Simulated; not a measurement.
# Bands of CaF₂ along high-symmetry lines

Fluorite (CaF₂) in the cubic space group Fm3̄m, a = 5.462 Å. The plot shows bands taken from an HSE06 calculation by the program (a plane-wave cutoff of 420 eV and 6 × 6 × 6 k-points). Dots are the computed points. Zero is the top of the valence band.

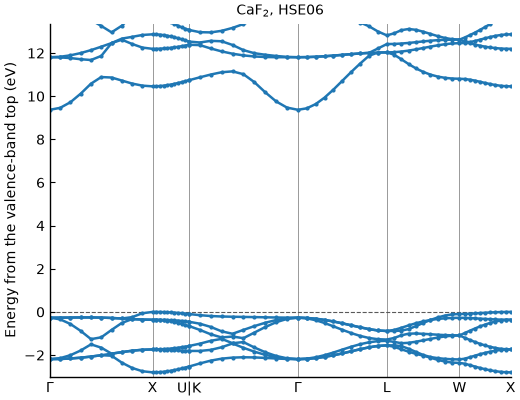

**Where on the path does the valence band peak?** At X.

**Where is the bottom of the conduction band?** At Γ.

**Is the gap on this path direct, and how large is it?** Indirect, 9.37 eV; the smallest vertical gap is 9.64 eV.

Cost of the run (SCF and bands, HSE06, CaF2, 3 atoms, k-mesh 6×6×6, cutoff 420 eV): 46 s of wall time on 12 threads of Arm Neoverse V2, shared host.
